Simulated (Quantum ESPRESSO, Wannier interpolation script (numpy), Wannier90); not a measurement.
# Fe4N: cost and accuracy of the Hall conductivities, part 3 of 3

Cheaper and tighter settings are run for Fe4N. Which results move, and what do they cost?

Quantum ESPRESSO and Wannier90; PBE, plane waves, spinors with spin–orbit coupling; Wannier interpolation.

So far. Step 10 (The state with spin–orbit coupling, Quantum ESPRESSO): Against the run before, the free energy moves by -37 meV an atom.

### 12. Berry-phase sums

Level of this step: Wannier interpolation of PBE plane-wave DFT on spinors with spin-orbit coupling, PseudoDojo norm-conserving fully relativistic potentials; rigid bands, intrinsic parts; majority spin along the axis (Wannier interpolation script (numpy)).

The same sums are made on Wannier90's model.

Input file berry.in:

```
seed = w
model = wannier90
reduce_mesh = true
fermi_energy = 19.10692
temperature = 300
threads = 4
electrons = 37
moments = -0.000 0.000 1.873  0.000 0.000 1.873  -0.000 -0.000 1.873  -0.000 -0.000 2.674  -0.000 0.000 0.025
meshes = 20 20 20  40 40 40  55 55 55
outer_window = 0.49 70.78
frozen_window = 0.49 23.11
broadening = 0.2
plane = -0.5 -0.5 -0.0  1 0 0  0 1 0
plane_points = 61
node_window = 0.2
node_mesh = 10
```

Command:

```sh
$ python berry.py berry.in
```

Output:

```text
Wannier interpolation of Berry-phase quantities

 bands 162, functions 80, k-points 125 (5 5 5), neighbours 6
 states in the outer window: 150 to 160; frozen: 49 to 51
 subspace: Omega_I = 42.6030 A^2 [...]; least singular value of the projections 2.39e-01; [...]; share on the trial orbitals 0.9861
 total spread 57.2374 A^2
   n      centre (A)                     spread (A^2)
   1   -0.1055    1.2715    2.1685     0.9236
   2   -0.1980    1.4660    2.3457     0.9354
   3   -0.0697    1.7583    1.1788     0.9010
   4   -0.1417    1.6675    1.2104     0.8952
   5    0.3202    1.8344    1.8432     1.3095
   6    0.5505    1.8088    1.8591     1.0421
[...]
sums are averaged over 16 operations of the point group (8 with time reversal)
 Fermi level of the model for 37 electrons at 300 K: 19.1138 eV (+7 meV from the typed one)
 model ready after 77 s

 anomalous Hall conductivity at the Fermi level (S/cm)
   mesh            T = 0: yz          zx          xy    |  T: yz          zx          xy       seconds   points summed
   20   20   20          0.0         0.0      -788.0  |         0.0         0.0     -1276.4      75.3      8000
   40   40   40          0.0         0.0      4350.0  |         0.0         0.0     -1114.7      72.9      9375
   55   55   55          0.0         0.0     -1105.9  |         0.0         0.0     -1373.8     102.0     15750
 mesh 20 20 20: spin Hall z:xy x:yz y:zx      97.1    -119.4    -105.0; orbital    2039.6    2080.8    2134.5; Nernst   0.000   0.000   0.506
 mesh 40 40 40: spin Hall z:xy x:yz y:zx     105.2    -100.4     -67.5; orbital    2044.3    2083.3    2156.1; Nernst   0.000   0.000   0.036
 mesh 55 55 55: spin Hall z:xy x:yz y:zx     105.9    -109.3     -96.4; orbital    2036.5    2077.6    2144.5; Nernst   0.000   0.000   2.060
 largest part removed by the averaging on the shifted mesh 20 20 20 (noise of model and mesh): ahc 3, shc 27, ohc 62

 at the Fermi level, T = 300 K: states below 37.000, density of states 7.562 /eV a cell
 anomalous Nernst conductivity yz zx xy (A/(m K)):     0.000     0.000     2.060
 plasma energies xx yy zz (eV):    4.260    4.260    4.275
 spin moment of the model (muB):    0.000    0.000    9.018
 orbital moment about the atoms (muB):   0.0000   0.0000   0.2853
 spin Hall conductivity ((hbar/e) S/cm); rows current, columns field
   x         0.0        0.0        0.0
             0.0        0.0     -109.3
             0.0       96.4        0.0
   y         0.0        0.0      109.3
             0.0        0.0        0.0
           -96.4        0.0        0.0
   z         0.0      105.9        0.0
          -105.9        0.0        0.0
             0.0        0.0        0.0
 orbital (atom-centred) Hall conductivity ((hbar/e) S/cm); rows current, columns field
   x         0.0        0.0        0.0
             0.0        0.0     2077.6
             0.0    -2144.5        0.0
   y         0.0        0.0    -2077.6
             0.0        0.0        0.0
          2144.5        0.0        0.0
   z         0.0     2036.5        0.0
         -2036.5        0.0        0.0
             0.0        0.0        0.0
[...]
curvature map on 61 x 61 points: largest |Omega| x y z (A^2)  7799396.2  9282412.2     5720.5

 touching points of neighbouring bands within 0.2 eV: 40 found (46 s; the search isn't exhaustive)
    k (fractional)              lower band  E-EF (eV)  Chern number
   0.0004   0.0010   0.0160       38       0.117 line or unresolved
   0.2243   0.2236   0.2169       36       0.032 line or unresolved
   0.1698  -0.1735   0.2087       36       0.027 line or unresolved
  -0.1690   0.1744   0.2085       36       0.027 line or unresolved
  -0.2505  -0.3251  -0.0002       37      -0.026 line or unresolved
  -0.3737  -0.1966   0.0003       38       0.036 line or unresolved
  -0.2081  -0.3620  -0.0001       38       0.019 line or unresolved
  -0.0213  -0.0207   0.2426       38       0.132 line or unresolved
  -0.1558  -0.1873   0.2083       36       0.024 line or unresolved
   0.0738  -0.0697  -0.2211       38       0.116 line or unresolved
   0.2988  -0.1072  -0.2444       37       0.022 line or unresolved
  -0.1064   0.2984  -0.2444       37       0.021 line or unresolved
  -0.0001  -0.1832  -0.2842       37      -0.161       -1
   0.0827  -0.0784   0.0832       38       0.173 line or unresolved
  -0.2531   0.4981   0.4774       38       0.021 line or unresolved
  -0.1837  -0.0002  -0.2838       37      -0.161       -1
   0.3882   0.2044  -0.3679       38       0.160 line or unresolved
   0.2059   0.3913  -0.3692       38       0.155 line or unresolved
  -0.4943   0.4932  -0.0860       37       0.127 line or unresolved
  -0.3097  -0.3102   0.0327       36      -0.063 line or unresolved
  -0.2140  -0.0006  -0.2326       37      -0.116 line or unresolved
  -0.0091  -0.0093  -0.0191       38       0.118 line or unresolved
  -0.0002  -0.2148  -0.2315       37      -0.115 line or unresolved
   0.2979  -0.1123   0.2403       37       0.024 line or unresolved
   0.3231  -0.4995  -0.2733       36      -0.198 line or unresolved
  -0.1082   0.2981   0.2429       37       0.022 line or unresolved
   0.0008   0.2761   0.3253       38       0.022 line or unresolved
   0.3639  -0.3641   0.1959       38       0.186 line or unresolved
   0.2753   0.0004   0.3253       38       0.022 line or unresolved
   0.1982  -0.3534   0.3708       38       0.184 line or unresolved
   0.1494   0.2862  -0.1970       37       0.026 line or unresolved
   0.1836   0.0000   0.2840       37      -0.161       +1
  -0.3645   0.3649   0.1965       38       0.185 line or unresolved
   0.3221  -0.2439  -0.0024       38      -0.022 line or unresolved
  -0.2851   0.1478   0.1954       37       0.024 line or unresolved
   0.4980   0.3590  -0.3582       38      -0.166 line or unresolved
  -0.3581   0.1979   0.3698       38       0.184 line or unresolved
   0.1499   0.2822   0.1132       37      -0.018 line or unresolved
   0.2865   0.1508   0.1098       37      -0.019 line or unresolved
   0.0027   0.0041  -0.2439       38       0.135 line or unresolved

 done after 420 s
```

Elapsed: 7 min, on 4 threads of Arm Neoverse V2, shared host; peak memory 2.4 GiB.

The model follows the run's bands within 1.5 eV of the Fermi energy to 4.5 meV r.m.s. and 35 meV at worst, inside the 50 and 400 meV that were set as limits.

On the meshes from coarse to fine the Hall conductivity along the spin axis at 300 K reads -1276, -1115 and -1374 S/cm. The last step changes it by about 19 %, so the sum is not converged.

On the meshes from coarse to fine the spin Hall component z:xy at 300 K reads 97, 105 and 106 (hbar/e) S/cm. The last step changes it by under 1 %, so at the Fermi energy the sum has settled for this model.

### 13. The runs together

```
                                run  Hall conductivity along the spin axis (S/cm)  spin Hall conductivity ((hbar/e) S/cm)  miss along the path near the Fermi energy, r.m.s. (eV)
 925.2 eV, SCF 5×5×5, Wannier 3×3×3                                         -1379                                      38                                                  0.0235
1047.6 eV, SCF 6×6×6, Wannier 4×4×4                                         -1083                                      12                                                  0.0069
1224.5 eV, SCF 7×7×7, Wannier 5×5×5                                         -1374                                     106                                                  0.0045
```

The runs together. The anomalous Hall conductivity by shift of the Fermi energy, zero at the neutral filling:

```
shift of the Fermi energy (eV)  925.2 eV, SCF 5×5×5, Wannier 3×3×3 (S/cm)  1047.6 eV, SCF 6×6×6, Wannier 4×4×4 (S/cm)  1224.5 eV, SCF 7×7×7, Wannier 5×5×5 (S/cm)
                         -1.50                                       -626                                        -423                                        -491
                         -1.25                                       -213                                        -146                                        -410
                         -1.00                                       -233                                        -280                                         8.6
                         -0.75                                       -886                                        -528                                        -814
                         -0.50                                       -224                                        -246                                        -200
                         -0.25                                       -710                                        -563                                        -576
                          0.00                                      -1379                                       -1083                                       -1374
                          0.25                                       -762                                        -769                                       -1022
                          0.50                                       -731                                        -798                                        -829
                          0.75                                       -748                                        -459                                        -554
                          1.00                                       -199                                        -444                                        -288
                          1.25                                       -729                                        -501                                        -600
                          1.50                                       55.6                                        -103                                        58.1
```

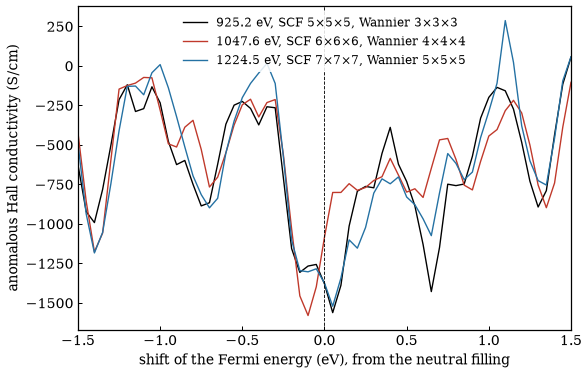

Anomalous Hall conductivity, plotted against shift of the Fermi energy.

### 14. Results

- Hall conductivity along the spin axis, 925.2 eV, SCF 5×5×5, Wannier 3×3×3: -1379 S/cm
- Hall conductivity along the spin axis, 1047.6 eV, SCF 6×6×6, Wannier 4×4×4: -1083 S/cm, in doubt
- Hall conductivity along the spin axis, 1224.5 eV, SCF 7×7×7, Wannier 5×5×5: -1374 S/cm, in doubt

What this shows: From the first to the last of the runs compared the Hall conductivity along the spin axis goes from -1379 to -1374 S/cm; the last two runs differ by about 291, less than the last mesh step of their own sums (308), so at the Fermi energy no effect of these settings is shown. In doubt for 925.2 eV, SCF 5×5×5, Wannier 3×3×3: the spin Hall value (not converged in the mesh; on the coarsest mesh the averaging over the point group removed a part that isn't small against it). In doubt for 1047.6 eV, SCF 6×6×6, Wannier 4×4×4: the Hall value (not converged in the mesh) and the spin Hall value (the coarsest mesh lies far off, so two meshes alone agree; on the coarsest mesh the averaging over the point group removed a part that isn't small against it). In doubt for 1224.5 eV, SCF 7×7×7, Wannier 5×5×5: the Hall value (not converged in the mesh). The spin Hall value goes 38? → 12? → 106 (? marks a value in doubt). The net moment goes 9.05 → 9.30 → 8.97 μB, and the miss along the path 24 → 6.9 → 4.5 meV. Only the intrinsic part is computed; wherever there are carriers, scattering adds side-jump and skew parts of either sign. The typed magnetic state was kept; it was not shown to be the lowest, and a real sample may order otherwise. The cell comes from a database of computed structures and need not be a phase that has been made.

[Logs and program files are shortened in this print: banners, set-up blocks, solver, clock and traceback lines can be left out without a mark of their own.]

[Logs are printed without paths, hosts, clocks, repeated set-up lines and the standing remarks that a program may print on its own settings, such as how far it seeks lower states.]

[Hosts, paths, dates, database ids (printed as entryN), source tags and the programs' standing remarks are cut or masked in the printed files.]

[Where a cell is said to come from a database of computed structures, the database is the Materials Project.]

[Lattice constants of own cells that a recipe calls measured were typed without a cited source.]

[This study's Quantum ESPRESSO runs used version 7.5.]
